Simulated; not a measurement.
## GaN: geometry relaxation (part 1 of 3)

GaN (36 atoms in the cell), computed with DFT PBE, scalar-relativistic, plane waves, PAW, no spin polarisation.

The structure derives from a Materials Project entry. It belongs to a series of runs on one base structure; here: the perfect supercell shaken and relaxed. Figures and captions count atoms from 1; the log counts them from 0 in places.

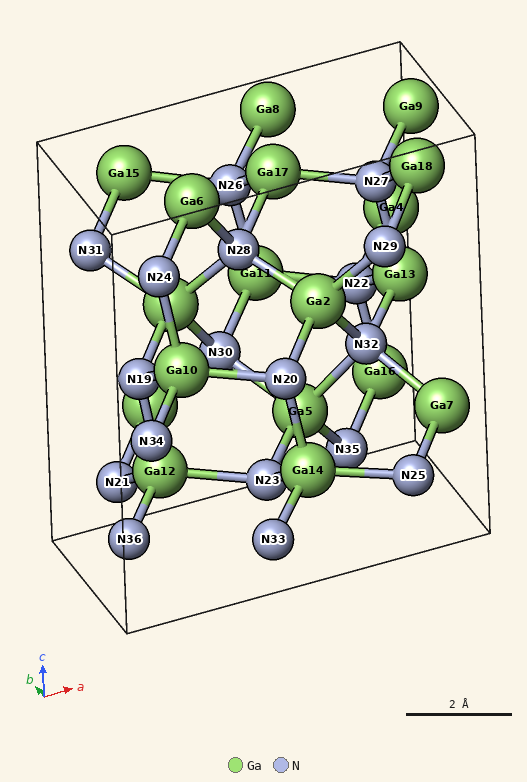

The input geometry (ball-and-stick view of the cell of the calculation, set on other vectors, seen slightly off an axis; atoms are numbered from 1 in the order of the input). Near neighbours in the crystal (not all of them lie inside the picture): Ga has 4 N at 1.88 to 2.12 Å; N has 4 Ga at 1.88 to 2.12 Å.

Input
```yaml
crystal:
  lattice:
    - [4.8275357019, 2.787179037, 5.2431089459]
    - [-4.8275357019, 2.787179037, 5.2431089459]
    - [1.0e-10, -5.574358074, 5.2431089459]
  atoms:
    - { symbol: Ga, position: [0.3869407423, 0.3812715246, 0.7261773654] }
    - { symbol: Ga, position: [0.3857409563, 0.7165330195, 0.3891540542] }
    - { symbol: Ga, position: [0.7161562529, 0.0518517805, 0.7292564635] }
    - { symbol: Ga, position: [0.3885550407, 0.0565233884, 0.0527505985] }
    - { symbol: Ga, position: [0.7384276149, 0.3848176651, 0.3855099936] }
    - { symbol: Ga, position: [0.0499907641, 0.720236046, 0.7234837181] }
    - { symbol: Ga, position: [0.7295090337, 0.7163239444, 0.0628504851] }
    - { symbol: Ga, position: [0.0615720606, 0.0556261091, 0.3783810162] }
    - { symbol: Ga, position: [0.0583850247, 0.3854285427, 0.0521816162] }
    - { symbol: Ga, position: [0.4458062729, 0.7775718786, 0.7805886962] }
    - { symbol: Ga, position: [0.441946861, 0.1151327917, 0.4401906045] }
    - { symbol: Ga, position: [0.7736282854, 0.4461275032, 0.7854374857] }
    - { symbol: Ga, position: [0.4503285736, 0.4434818733, 0.1109194848] }
    - { symbol: Ga, position: [0.7799283802, 0.7790905782, 0.4465805717] }
    - { symbol: Ga, position: [0.1068108764, 0.1031481349, 0.7855331796] }
    - { symbol: Ga, position: [0.7734556435, 0.1082790488, 0.1101622525] }
    - { symbol: Ga, position: [0.1107733844, 0.4415870876, 0.4453052585] }
    - { symbol: Ga, position: [0.0988965998, 0.7808283413, 0.1182562395] }
    - { symbol: "N", position: [0.5130732368, 0.513564232, 0.8457501772] }
    - { symbol: "N", position: [0.5161325782, 0.8571364966, 0.5140492976] }
    - { symbol: "N", position: [0.8490025009, 0.1756919865, 0.8511030887] }
    - { symbol: "N", position: [0.5194921994, 0.1776766329, 0.1790860437] }
    - { symbol: "N", position: [0.8477162646, 0.5244923377, 0.510691958] }
    - { symbol: "N", position: [0.1777975673, 0.8504180591, 0.8466678914] }
    - { symbol: "N", position: [0.8437468248, 0.8553756961, 0.1753873194] }
    - { symbol: "N", position: [0.1878286052, 0.1835532253, 0.5135944196] }
    - { symbol: "N", position: [0.1839264359, 0.5189470346, 0.1815227929] }
    - { symbol: "N", position: [0.245020203, 0.5679979645, 0.5719147268] }
    - { symbol: "N", position: [0.2418431924, 0.9070780021, 0.2391324074] }
    - { symbol: "N", position: [0.5774534828, 0.2453774176, 0.5715691895] }
    - { symbol: "N", position: [0.2378547778, 0.2401463831, 0.9123780985] }
    - { symbol: "N", position: [0.5655954326, 0.5689974386, 0.2342838467] }
    - { symbol: "N", position: [0.8923729472, 0.9074644874, 0.5736966349] }
    - { symbol: "N", position: [0.5651076682, 0.9039621655, 0.894355602] }
    - { symbol: "N", position: [0.9077914568, 0.2332242801, 0.23320617] }
    - { symbol: "N", position: [0.8857040328, 0.5752853027, 0.9019731318] }
basis:
  ecutwfc: 420
  xc_grid: 2
kpoints:
  mp_grid: { grid: [2, 2, 2], shift: [0.5, 0.5, 0.5] }
hamiltonian:
  xc: pbe
scf:
  occupations: { method: gaussian, width: 0.02 }
output:
  forces: true
  stress: false
  eigenvalues: true
relax:
  adjacent_minimum: "off"
  f_tol: 0.03
  max_steps: 25
```

Hardware: 8 threads of Arm Neoverse V1, 24 GiB of memory available, shared host.

Launched with:
```bash
dft run input.yaml --threads 8 --pin off --max-ram 16384MiB --backend cpu --events-out ev --progress --plain --runs-dir out
```

Log
```
Engine: dft, aarch64-unknown-linux-gnu
Pseudopotentials: kind: paw
Pseudopotential: Ga, paw, valence charge 13, recommended cutoff 420 eV (normal), Ga.paw
Pseudopotential: N, paw, valence charge 5, recommended cutoff 420 eV (normal), N.paw
Functional definition: PBE
  parameter kappa = 0.804
  parameter beta = 0.06672455060314922
  exchange = pbe_x(kappa = kappa, mu = beta*pi^2/3)
  correlation = pbe_c(beta = beta)
Crystal: 36 atoms, lattice volume = 423.283 Å³
Basis set: ecut = 420 eV, 8267 PW (Γ), exchange–correlation on 108×108×108 points (8 copies of the dense FFT grid, shifted against one another)
Bands: 198, of which v1, the nominal top of the filled ones, is band 162 counted from 1 (161 counted from 0)
Symmetry: 1 space group operations
Space group: P1 (ITA 1), of the structure as read, at distance tolerance 7.5e-5 Å
k-points: 4 of 8 (time reversal used)
Non-local potential: Ga, projectors of the file, l = 0: 2, l = 1: 2, l = 2: 3, l = 3: 1
Non-local potential: N, projectors of the file, l = 0: 2, l = 1: 2, l = 2: 1
PAW form: soft (Blöchl's): semilocal exchange-correlation on the pseudo side does not see the compensation charge
PAW one-centre angular grid: Ga, 590 points (default); XC on 64 Gauss nodes
PAW one-centre angular grid: N, 110 points (default); XC on 64 Gauss nodes
Initial density: superposition of atomic densities (neutral atoms: chi_scale 0, normalization atom), corrected by the library's trained network
Initial wavefunctions: pseudopotential atomic-orbital guess
Functional: x = pbe(κ = 0.804, μ = 0.2195149727645171), c = pbe(β = 0.06672455060314922)
SCF iter   1: F=—  HF=-75021.118381 eV  |F-HF|=—  |Δ(HF+E_count)|=         —  Δρ=9.80e-4  dr2=3.86e-3  ethr=1.77e-3  ⟨swp⟩=6.0  Hψ=2857  notcnv=0
preconditioner: auto → Resta (q_TF=auto, 2.609 Å⁻¹)  ε∞=4.9  [insulator: Δε(μ)=2.972 eV  Ē_g=16.357 eV  σ=0.020 eV  W_gap=1.00  n_scr=130 (ndim 8)  ℏωp=32.5 eV  f_vac=0.011  D(μ)=0.00/eV (n_scr^D=0)  ε∞_Penn≈4.9]
SCF iter   2: F=—  HF=-75021.120044 eV  |F-HF|=—  |Δ(HF+E_count)|=   1.66e-3  Δρ=5.11e-4  dr2=8.22e-4  ethr=1.19e-6  ⟨swp⟩=2.0  Hψ=1564  notcnv=0  defer=104
SCF iter   3: F=—  HF=-75021.121039 eV  |F-HF|=—  |Δ(HF+E_count)|=   9.95e-4  Δρ=2.29e-4  dr2=2.21e-4  ethr=2.54e-7  ⟨swp⟩=2.0  Hψ=1247  notcnv=0  defer=104
SCF iter   4: F=—  HF=-75021.121264 eV  |F-HF|=—  |Δ(HF+E_count)|=   2.25e-4  Δρ=6.42e-5  dr2=1.96e-5  ethr=6.82e-8  ⟨swp⟩=2.0  Hψ=1319  notcnv=0  defer=104
iter 5 did not close the SCF: its close was put off for the readings that it lacked (scf_convergence_deferred on its scf_iter line)
SCF iter   5: F=-75021.121282 eV  HF=-75021.121281 eV  |F-HF|=1.12e-6  |Δ(HF+E_count)|=   1.63e-5  Δρ=3.29e-5  dr2=3.89e-6  ethr=6.04e-9  ⟨swp⟩=2.0  Hψ=1319  notcnv=0  defer=104
SCF iter   6: F=-75021.121283 eV  HF=-75021.121283 eV  |F-HF|=8.12e-8  |Δ(HF+E_count)|=   2.23e-6  Δρ=1.16e-5  dr2=5.79e-7  ethr=1.20e-9  ⟨swp⟩=6.2  Hψ=3094  notcnv=0
SCF 1 converged in 6 iterations: F = -75021.121283 eV  dr2 = 5.79e-7
  greatest PAW one-centre occupation: 0.996 electrons in one spin orbital (limit 2), on the Ga atom at site 14 (counted from 0), in its partial waves of l = 2
relax step   1: F+E_penalty+E_count = -75021.12128284 eV  Δ(F+E_penalty+E_count) = +0.000e0 eV  max|allowed force component| = 1.945e0 eV/Å  Δτ_max = 0.0000 Å  (6 SCF iters, dr2 threshold 2.25e-5 eV, accepted)
Initial density: handed on by an earlier stage of this run
Initial wavefunctions: those handed on with the density
iter 1 solved again at ethr=5.19e-5 eV; its pass at ethr=3.10e-3 eV (dr2=1.68e-1 eV) is discarded
SCF iter   1: F=—  HF=-75022.161967 eV  |F-HF|=—  |Δ(HF+E_count)|=         —  Δρ=9.40e-3  dr2=1.70e-1  ethr=5.19e-5  ⟨swp⟩=2.0  Hψ=2308  notcnv=0  defer=121
preconditioner: auto → Resta (q_TF=auto, 2.609 Å⁻¹)  ε∞=4.9  [insulator: Δε(μ)=3.054 eV  Ē_g=16.390 eV  σ=0.020 eV  W_gap=1.00  n_scr=130 (ndim 8)  ℏωp=32.5 eV  f_vac=0.011  D(μ)=0.00/eV (n_scr^D=0)  ε∞_Penn≈4.9]
SCF iter   2: F=—  HF=-75022.127274 eV  |F-HF|=—  |Δ(HF+E_count)|=   3.47e-2  Δρ=4.71e-3  dr2=4.67e-2  ethr=5.19e-5  ⟨swp⟩=3.0  Hψ=1293  notcnv=0  defer=121
SCF iter   3: F=—  HF=-75022.119173 eV  |F-HF|=—  |Δ(HF+E_count)|=   8.10e-3  Δρ=1.30e-3  dr2=6.79e-3  ethr=1.44e-5  ⟨swp⟩=2.0  Hψ=1252  notcnv=0  defer=121
SCF iter   4: F=—  HF=-75022.117969 eV  |F-HF|=—  |Δ(HF+E_count)|=   1.20e-3  Δρ=3.62e-4  dr2=7.11e-4  ethr=2.10e-6  ⟨swp⟩=2.0  Hψ=1366  notcnv=0  defer=121
SCF iter   5: F=—  HF=-75022.117927 eV  |F-HF|=—  |Δ(HF+E_count)|=   4.19e-5  Δρ=1.26e-4  dr2=7.60e-5  ethr=3.09e-8  ⟨swp⟩=10.0  Hψ=3804  notcnv=0
SCF iter   6: F=-75022.117910 eV  HF=-75022.117909 eV  |F-HF|=1.47e-6  |Δ(HF+E_count)|=   1.85e-5  Δρ=4.64e-5  dr2=8.88e-6  ethr=2.35e-8  ⟨swp⟩=6.2  Hψ=3025  notcnv=0
SCF 2 converged in 6 iterations: F = -75022.117910 eV  dr2 = 8.88e-6
  greatest PAW one-centre occupation: 0.995 electrons in one spin orbital (limit 2), on the Ga atom at site 8 (counted from 0), in its partial waves of l = 2
relax step   2: F+E_penalty+E_count = -75022.11791016 eV  Δ(F+E_penalty+E_count) = -9.966e-1 eV  max|allowed force component| = 1.023e0 eV/Å  Δτ_max = 0.0915 Å  (6 SCF iters, dr2 threshold 1.00e-4 eV, accepted)
SCF iter   1: F=—  HF=-75022.555195 eV  |F-HF|=—  |Δ(HF+E_count)|=         —  Δρ=7.66e-3  dr2=1.26e-1  ethr=2.80e-4  ⟨swp⟩=4.0  Hψ=1859  notcnv=0  defer=121
preconditioner: auto → Resta (q_TF=auto, 2.609 Å⁻¹)  ε∞=4.9  [insulator: Δε(μ)=3.085 eV  Ē_g=16.395 eV  σ=0.020 eV  W_gap=1.00  n_scr=130 (ndim 8)  ℏωp=32.5 eV  f_vac=0.011  D(μ)=0.00/eV (n_scr^D=0)  ε∞_Penn≈4.9]
SCF iter   2: F=—  HF=-75022.524695 eV  |F-HF|=—  |Δ(HF+E_count)|=   3.05e-2  Δρ=3.66e-3  dr2=2.89e-2  ethr=3.88e-5  ⟨swp⟩=3.0  Hψ=1511  notcnv=0  defer=121
SCF iter   3: F=—  HF=-75022.520124 eV  |F-HF|=—  |Δ(HF+E_count)|=   4.57e-3  Δρ=7.85e-4  dr2=2.47e-3  ethr=8.92e-6  ⟨swp⟩=2.0  Hψ=1317  notcnv=0  defer=121
SCF iter   4: F=—  HF=-75022.520006 eV  |F-HF|=—  |Δ(HF+E_count)|=   1.19e-4  Δρ=2.85e-4  dr2=3.67e-4  ethr=7.62e-7  ⟨swp⟩=2.0  Hψ=1319  notcnv=0  defer=121
SCF iter   5: F=-75022.520021 eV  HF=-75022.520047 eV  |F-HF|=2.53e-5  |Δ(HF+E_count)|=   4.08e-5  Δρ=9.58e-5  dr2=4.30e-5  ethr=2.02e-8  ⟨swp⟩=9.8  Hψ=3773  notcnv=0
SCF 3 converged in 5 iterations: F = -75022.520021 eV  dr2 = 4.30e-5
  greatest PAW one-centre occupation: 0.995 electrons in one spin orbital (limit 2), on the Ga atom at site 2 (counted from 0), in its partial waves of l = 2
relax step   3: F+E_penalty+E_count = -75022.52002129 eV  Δ(F+E_penalty+E_count) = -4.021e-1 eV  max|allowed force component| = 1.428e-2 eV/Å  Δτ_max = 0.0569 Å  (5 SCF iters, dr2 threshold 6.54e-5 eV, accepted)
iter 1 solved again at ethr=1.33e-8 eV; its pass at ethr=3.10e-3 eV (dr2=4.30e-5 eV) is discarded
SCF iter   1: F=—  HF=-75022.520150 eV  |F-HF|=—  |Δ(HF+E_count)|=         —  Δρ=9.58e-5  dr2=4.30e-5  ethr=1.33e-8  ⟨swp⟩=1.0  Hψ=1856  notcnv=0
preconditioner: auto → Resta (q_TF=auto, 2.609 Å⁻¹)  ε∞=4.9  [insulator: Δε(μ)=3.085 eV  Ē_g=16.384 eV  σ=0.020 eV  W_gap=1.00  n_scr=130 (ndim 8)  ℏωp=32.5 eV  f_vac=0.011  D(μ)=0.00/eV (n_scr^D=0)  ε∞_Penn≈4.9]
SCF iter   2: F=—  HF=-75022.520041 eV  |F-HF|=—  |Δ(HF+E_count)|=   1.09e-4  Δρ=4.61e-5  dr2=1.14e-5  ethr=1.33e-8  ⟨swp⟩=2.0  Hψ=1266  notcnv=0
SCF iter   3: F=—  HF=-75022.520042 eV  |F-HF|=—  |Δ(HF+E_count)|=   1.36e-6  Δρ=2.84e-5  dr2=4.55e-6  ethr=3.51e-9  ⟨swp⟩=2.0  Hψ=1247  notcnv=0
SCF iter   4: F=—  HF=-75022.520044 eV  |F-HF|=—  |Δ(HF+E_count)|=   1.34e-6  Δρ=7.59e-6  dr2=2.44e-7  ethr=1.40e-9  ⟨swp⟩=2.0  Hψ=1319  notcnv=0
SCF iter   5: F=-75022.520044 eV  HF=-75022.520044 eV  |F-HF|=1.35e-8  |Δ(HF+E_count)|=   4.45e-8  Δρ=2.59e-6  dr2=2.53e-8  ethr=3.09e-11  ⟨swp⟩=6.2  Hψ=3185  notcnv=0
SCF 4 converged in 5 iterations: F = -75022.520044 eV  dr2 = 2.53e-8
relax step   4: F+E_penalty+E_count = -75022.52004377 eV  Δ(F+E_penalty+E_count) = -2.247e-5 eV  max|allowed force component| = 1.519e-2 eV/Å  Δτ_max = 0.0000 Å  (5 SCF iters, accepted)
```

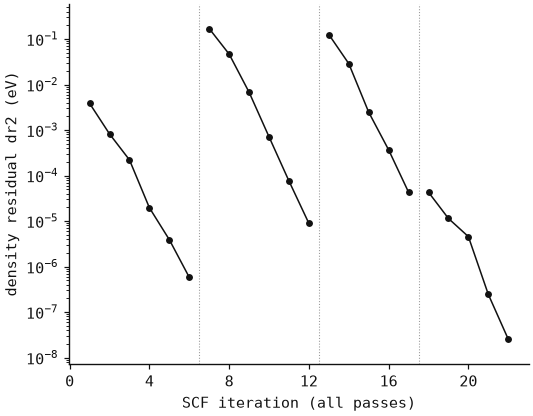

Convergence of the self-consistent field: density residual dr2 against the SCF iteration. The dotted lines part the SCF passes of the relaxation: geometry steps, rejected trials and re-solves on a re-selected basis. The passes take 6, 6, 5 and 5 iterations.

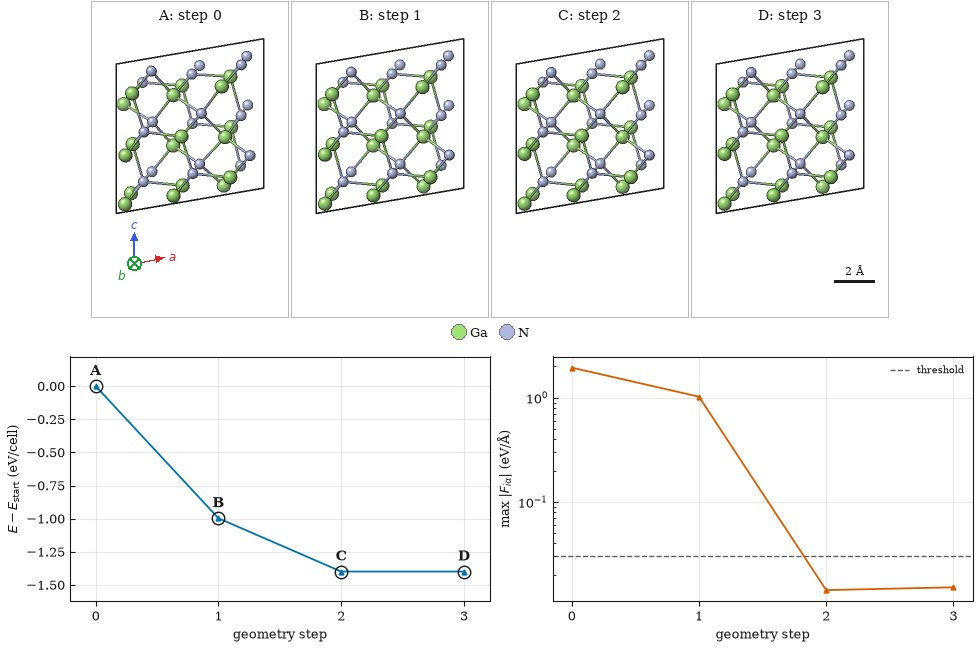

Frames of the relaxation (ball-and-stick view of the cell of the calculation, along the b axis) above the curves, on which the letters mark them (the first geometry is step 0 here and step 1 in the log).

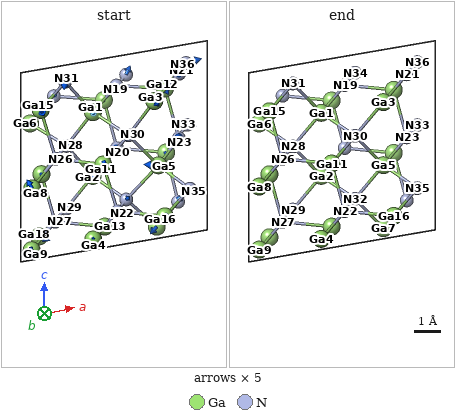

Before (left) and after (right) the relaxation, at one scale (ball-and-stick view of the cell of the calculation, along the b axis). The blue arrows give the displacements, magnified 5 times. The energy falls by 1.399 eV per cell of the calculation in 3 geometry steps. Largest force component: 1.9 eV/Å at the start, 0.015 eV/Å at the end. N36 moves most: 0.13 Å. Largest moves by element: N 0.13 Å, Ga 0.12 Å. The cell doesn't change. Among the contacts that change: Ga7–N34 2.116 → 1.967 Å, Ga8–N33 2.077 → 1.967 Å, Ga11–N30 2.082 → 1.976 Å, Ga5–N32 2.067 → 1.967 Å. Among the angles that change: Ga1–N30–Ga5 117.2° → 109.8°, Ga5–N32–Ga7 103.1° → 109.8°, Ga7–N36–Ga12 115.7° → 109.2°. The space group (tolerance 0.01 Å) goes from P1 (No. 1) to P6_3mc (No. 186). (Atoms are counted from 1 in the order of the input.)

```
SCF converged after 5 iterations
Free energy (F): -75022.520044 eV
Harris-Foulkes:  -75022.520044 eV  (|F-HF|=1.35e-8)
Internal energy: -75022.520044 eV  (E = F + TS)
E sigma→0 (E₀):  -75022.520044 eV
Fermi energy:    10.654317 eV
--- Per-component energies (eV) ---
  E_band       = -216.613719
  E_kinetic    = 4429.833988
  E_local      = -35547.067996  (includes V_loc(G=0)·N_el)
  E_nonlocal   = 8538.081486
  E_hartree    = 16323.026992
  E_xc         = -2311.242028
  E_vxc        = -2405.050832  (∫ρ·V_xc dr)
  E_paw        = -38168.674029  (= ΣΔE_a)
  E_vpaw       = -7878.461630  (= ΣTr[D̂ρ^β])
  E_aug_tail   = 0.001412  (compensation charges beyond the density's cutoff)
  E_ewald      = -28286.479870
  E_smearing   = -0.000000  (= −TS)
  E_closure    = -0.000000  (closes the sum)
  Σ components = -75022.520044   (vs F -75022.520044, Δ=0.00e0)
```

Time and hardware: the PBE relaxation behind this (36 atoms in its input) took 40 s of wall time on 8 threads of Arm Neoverse V1. The machine was shared with other jobs. The program was a development build.
